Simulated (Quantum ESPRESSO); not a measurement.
# Band extrema and thermoelectric coefficients of HfO2, part 4 of 5

How do electrons and holes move in HfO2? Find the band edges, their curvature and the transport coefficients against doping.

Quantum ESPRESSO 7.5; DFT LDA, scalar-relativistic, plane waves, PseudoDojo norm-conserving pseudopotentials.

So far, gap on the ground-state mesh (eV): step 2 (a first look on a coarse mesh) 3.56; step 3 (ground state) 3.56.

## 7. Curvature at the band edges

The curvature is taken from levels at small steps around each extremum, in 13 directions and at two step lengths.

The input, bands.in:

```
 &control
  verbosity = 'high'
    calculation='bands',
    prefix='x',
    outdir='./tmp',
    pseudo_dir='./pseudo',
 /
 &system
  nbnd = 21
    ibrav=0,
    nat=3,
    ntyp=2,
    ecutwfc=84.0,
    occupations='fixed',
 /
 &electrons
  diago_full_acc = .true.
  diago_thr_init = 1.0d-9
    conv_thr=1.0d-12,
    mixing_beta=0.7,
    electron_maxstep=100,
 /
ATOMIC_SPECIES
 Hf    178.4900  Hf.upf
 O      15.9990  O.upf
CELL_PARAMETERS angstrom
     0.000000000    2.557500000    2.557500000
     2.557500000    0.000000000    2.557500000
     2.557500000    2.557500000    0.000000000
ATOMIC_POSITIONS crystal
 Hf     0.000000000   0.000000000   0.000000000
 O      0.250000000   0.250000000   0.250000000
 O      0.750000000   0.750000000   0.750000000
K_POINTS crystal
 265
   0.000000000 -0.500000000 -0.500000000 1
   0.000000000 -0.483718449 -0.483718449 1
   0.016281551 -0.500000000 -0.483718449 1
   0.016281551 -0.483718449 -0.500000000 1
   0.011512795 -0.488487205 -0.476974410 1
  -0.011512795 -0.488487205 -0.500000000 1
   0.011512795 -0.476974410 -0.488487205 1
  -0.011512795 -0.500000000 -0.488487205 1
      [... 257 more points cut here ...]
```

Command:

```
$ OMP_NUM_THREADS=1 mpirun -n 4 pw.x -nk 4 -in bands.in > bands.out
```

The program printed:

```text
[banner, memory and clock lines left out]
Program PWSCF v.7.5

     Atomic positions and unit cell read from directory:
     ./tmp/x.save/

     Message from routine setup:
     using ibrav=0 with symmetry is DISCOURAGED, use correct ibrav instead

     G-vector sticks info

     bravais-lattice index     =            0
     lattice parameter (alat)  =       6.8349  a.u.
     unit-cell volume          =     225.7738 (a.u.)^3
     number of atoms/cell      =            3
     number of atomic types    =            2
     number of electrons       =        24.00
     number of Kohn-Sham states=           21
     kinetic-energy cutoff     =      84.0000  Ry
     charge density cutoff     =     336.0000  Ry
     Exchange-correlation= SLA  PW   NOGX NOGC
                           (   1   4   0   0   0   0   0)

     celldm(1)=   6.834858  celldm(2)=   0.000000  celldm(3)=   0.000000
     celldm(4)=   0.000000  celldm(5)=   0.000000  celldm(6)=   0.000000

     crystal axes: (cart. coord. in units of alat)
               a(1) = (   0.000000   0.707107   0.707107 )
               a(2) = (   0.707107   0.000000   0.707107 )
               a(3) = (   0.707107   0.707107   0.000000 )

     reciprocal axes: (cart. coord. in units 2 pi/alat)
               b(1) = ( -0.707107  0.707107  0.707107 )
               b(2) = (  0.707107 -0.707107  0.707107 )
               b(3) = (  0.707107  0.707107 -0.707107 )

     PseudoPot. # 1 for Hf read from file:
     ./pseudo/Hf.upf
     Pseudo is Norm-conserving + core correction, Zval = 12.0
     Using radial grid of 1618 points,  8 beta functions with:
                l(1) =   0
                l(2) =   0
                l(3) =   1
                l(4) =   1
                l(5) =   2
                l(6) =   2
                l(7) =   3
                l(8) =   3

     PseudoPot. # 2 for O  read from file:
     ./pseudo/O.upf
     Pseudo is Norm-conserving + core correction, Zval =  6.0
     Using radial grid of  926 points,  5 beta functions with:
                l(1) =   0
                l(2) =   0
                l(3) =   1
                l(4) =   1
                l(5) =   2

     atomic species   valence    mass     pseudopotential
     Hf               12.00   178.49000     Hf( 1.00)
     O                 6.00    15.99900     O ( 1.00)

     48 Sym. Ops., with inversion, found

   Cartesian axes

     site n.     atom                  positions (alat units)
         1        Hf     tau(   1) = (   0.0000000   0.0000000   0.0000000  )
         2        O      tau(   2) = (   0.3535534   0.3535534   0.3535534  )
         3        O      tau(   3) = (   1.0606602   1.0606602   1.0606602  )

   Crystallographic axes

     site n.     atom                  positions (cryst. coord.)
         1        Hf     tau(   1) = (  0.0000000  0.0000000  0.0000000  )
         2        O      tau(   2) = (  0.2500000  0.2500000  0.2500000  )
         3        O      tau(   3) = (  0.7500000  0.7500000  0.7500000  )

     number of k points=   265
                       cart. coord. in units 2pi/alat
        k(    1) = (  -0.7071068   0.0000000   0.0000000), wk =   0.0075472
        k(    2) = (  -0.6840812   0.0000000  -0.0000000), wk =   0.0075472
        k(    3) = (  -0.7071068   0.0230256  -0.0000000), wk =   0.0075472
        k(    4) = (  -0.7071068   0.0000000   0.0230256), wk =   0.0075472
        k(    5) = (  -0.6908252   0.0162816   0.0000000), wk =   0.0075472
        k(    6) = (  -0.6908252  -0.0162816   0.0000000), wk =   0.0075472
        [...]

                       cryst. coord.
        k(    1) = (   0.0000000  -0.5000000  -0.5000000), wk =   0.0075472
        k(    2) = (  -0.0000000  -0.4837184  -0.4837184), wk =   0.0075472
        k(    3) = (   0.0162816  -0.5000000  -0.4837184), wk =   0.0075472
        k(    4) = (   0.0162816  -0.4837184  -0.5000000), wk =   0.0075472
        k(    5) = (   0.0115128  -0.4884872  -0.4769744), wk =   0.0075472
        k(    6) = (  -0.0115128  -0.4884872  -0.5000000), wk =   0.0075472
        [...]

     Dense  grid:    23505 G-vectors     FFT dimensions: (  40,  40,  40)

     Dynamical RAM for                 wfc:       0.94 MB

     Dynamical RAM for     wfc (w. buffer):       0.94 MB

     Dynamical RAM for           str. fact:       0.72 MB

     Dynamical RAM for           local pot:       0.00 MB

     Dynamical RAM for          nlocal pot:       2.60 MB

     Dynamical RAM for                qrad:       7.06 MB

     Dynamical RAM for          rho,v,vnew:       2.54 MB

     Dynamical RAM for           G-vectors:       1.52 MB

     Dynamical RAM for          h,s,v(r/c):       0.08 MB

     Dynamical RAM for          <psi|beta>:       0.02 MB

     Dynamical RAM for                 psi:       1.88 MB

     Dynamical RAM for                hpsi:       1.88 MB

     Dynamical RAM for      wfcinit/wfcrot:       1.89 MB

     The potential is recalculated from file :
     ./tmp/x.save/charge-density

     Starting wfcs are   18 randomized atomic wfcs +    3 random wfcs

     Band Structure Calculation
     Davidson diagonalization with overlap

     Computing kpt #:     1  of    67 on this pool

     Computing kpt #:     2  of    67 on this pool

     Computing kpt #:     3  of    67 on this pool

     Computing kpt #:     4  of    67 on this pool

     Computing kpt #:     5  of    67 on this pool

     Computing kpt #:     6  of    67 on this pool

     Computing kpt #:     7  of    67 on this pool

     Computing kpt #:     8  of    67 on this pool

     Computing kpt #:     9  of    67 on this pool

     Computing kpt #:    10  of    67 on this pool

     Computing kpt #:    11  of    67 on this pool

     Computing kpt #:    12  of    67 on this pool

     Computing kpt #:    13  of    67 on this pool

     Computing kpt #:    14  of    67 on this pool

     Computing kpt #:    15  of    67 on this pool

     Computing kpt #:    16  of    67 on this pool

[...]
Computing kpt #:    60  of    67 on this pool

     Computing kpt #:    61  of    67 on this pool

     Computing kpt #:    62  of    67 on this pool

     Computing kpt #:    63  of    67 on this pool

     Computing kpt #:    64  of    67 on this pool

     Computing kpt #:    65  of    67 on this pool

     Computing kpt #:    66  of    67 on this pool

     Computing kpt #:    67  of    67 on this pool

     ethr =  1.00E-09,  avg # of iterations = 28.2

     End of band structure calculation

          k =-0.7071 0.0000 0.0000 (  2954 PWs)   bands (ev):

   -49.6426 -18.5473 -18.2511 -18.2511  -4.9983  -4.6411   5.1151   8.0903
     8.0903   9.9950   9.9950  11.5132  15.0737  16.7759  17.9162  19.4016
    19.4016  24.2548  24.6865  25.9959  28.2185

          k =-0.6841 0.0000-0.0000 (  2950 PWs)   bands (ev):

   -49.6426 -18.5463 -18.2508 -18.2508  -4.9955  -4.6478   5.1269   8.0800
     8.0800  10.0043  10.0043  11.4920  15.0788  16.7707  17.9348  19.4032
    19.4032  24.0167  24.9008  26.0232  28.2136

          k =-0.7071 0.0230-0.0000 (  2950 PWs)   bands (ev):

   -49.6426 -18.5466 -18.2519 -18.2511  -4.9973  -4.6420   5.1210   8.0794
     8.0948   9.9894   9.9963  11.5113  15.0822  16.7751  17.9177  19.3922
    19.4031  24.2730  24.6802  25.9668  28.2168

          k =-0.7071 0.0000 0.0230 (  2950 PWs)   bands (ev):

   -49.6426 -18.5466 -18.2519 -18.2511  -4.9973  -4.6420   5.1210   8.0794
     8.0948   9.9894   9.9963  11.5113  15.0822  16.7751  17.9177  19.3922
    19.4031  24.2730  24.6802  25.9668  28.2168

     [... levels at further points cut ...]
          k = 0.0266-0.2069 0.1550 (  2916 PWs)   bands (ev):

   -49.6539 -18.2782 -18.1766 -18.1517  -6.2106  -4.1239   6.5541   6.7366
     7.4271   9.3698  10.0900  10.9166  15.6029  15.9493  18.2730  20.3639
    20.6746  21.1600  24.2851  26.2338  26.6826

     XML data file, pseudopotentials, collected wavefunctions
```

It took 26 s on 4 MPI ranks of Intel Xeon 6975P-C (Granite Rapids), shared host; peak memory 0.08 GiB; 1.7 min of CPU time.

This step gave:

| Property | Result |
| --- | --- |
| gap | 3.560 eV |
| least direct gap at the extrema | 3.560 eV |

Principal masses from central differences at 0.008 and 0.03 1/Å; none where several bands meet, where no mass tensor could be fitted or where the gap at the point is too small for a parabola; 0.04 and 0.08 1/Å away from Γ, extrapolated to zero step, since the plane-wave count jumps with k. Band extrema:

```
      band     point       k1      k2       k3  valleys in the zone  degeneracy  E - E_VBM (eV)  direct gap there (eV)  m1 (m_e)  m2 (m_e)  m3 (m_e)  DOS mass of one valley (m_e)  conductivity mass (m_e)  non-parabolicity (1/eV)
conduction         X        0     0.5      0.5                    3           1            3.56                   3.56     0.713     0.713      1.18                         0.844                    0.822                        -
conduction         Γ        0       0        0                    1           2            3.69                  4.292         -         -         -                             -                        -                        -
conduction  Γ-K 0.68        0  0.2565  -0.2565                   12           1           4.125                  4.857      1.02      1.83      2.79                          1.73                     1.59                        -
   valence         X        0     0.5      0.5                    3           1               0                   3.56     0.286      3.13      3.13                          1.41                    0.725                        -
   valence  Γ-K 0.34  9.00e-4  0.1284  -0.1275                   12           1         -0.5686                  4.641     0.312      6.15      6.62                          2.33                    0.853                        -
```

Cartesian directions of the cell. Directional masses, by row:

```
      band     point  branch from the edge  offset from the edge (eV)  m along 100 (m_e)  m along 010 (m_e)  m along 001 (m_e)  m along 110 (m_e)  m along 101 (m_e)  m along 011 (m_e)  m along 111 (m_e)
conduction         X                     1                          0               1.18              0.713              0.713               0.89               0.89              0.713              0.822
conduction         Γ                     1                          0               1.82               1.82               1.82               1.12               1.12               1.12              0.807
conduction         Γ                     2                          0              0.517              0.517              0.517              0.631              0.631              0.631              0.807
conduction  Γ-K 0.68                     1                          0               1.83               1.49               1.49               1.64               1.64               1.02               1.19
   valence         X                     1                          0              0.286               3.13               3.13              0.523              0.523               3.13              0.725
   valence  Γ-K 0.34                     1                          0              0.312               6.45               6.32              0.596              0.595               6.63              0.856
```

Band alignment, in eV, zero at the valence-band maximum:

```
                     energy (eV)
       conduction X         3.56
       conduction Γ         3.69
       conduction Γ         3.69
conduction Γ-K 0.68         4.12
          valence X         0.00
   valence Γ-K 0.34        -0.57
```

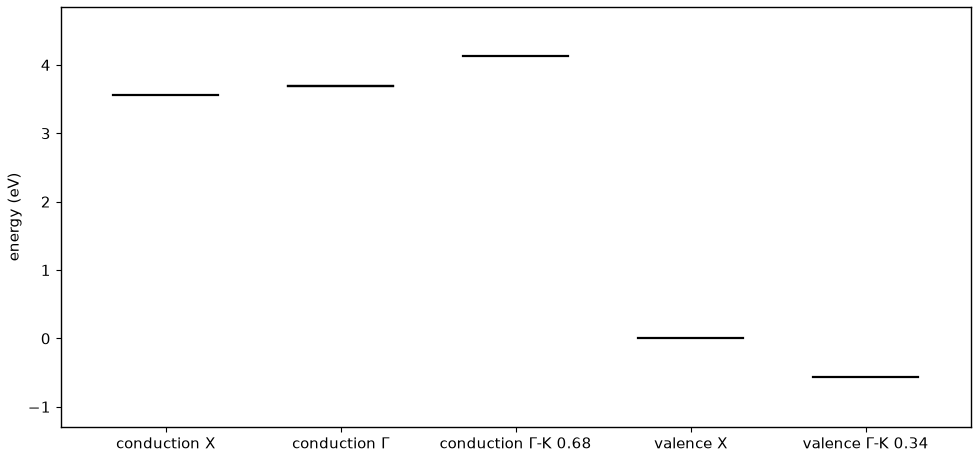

Band alignment.

The refined gap is 3.560 eV, within a few meV of the value on the ground-state mesh. Spin–orbit coupling is left out, and with these heavy atoms it can move the edges and change the masses.

(Part 4 of 5 ends here.)

[Launcher and loader lines and one remark on files are left out of these logs.]

[Logs are printed without paths, hosts, clocks, repeated set-up lines and the standing remarks that a program may print on its own settings, such as how far it seeks lower states.]

[Hosts, paths, dates, database ids (printed as entryN), source tags and the programs' standing remarks are cut or masked in the printed files.]
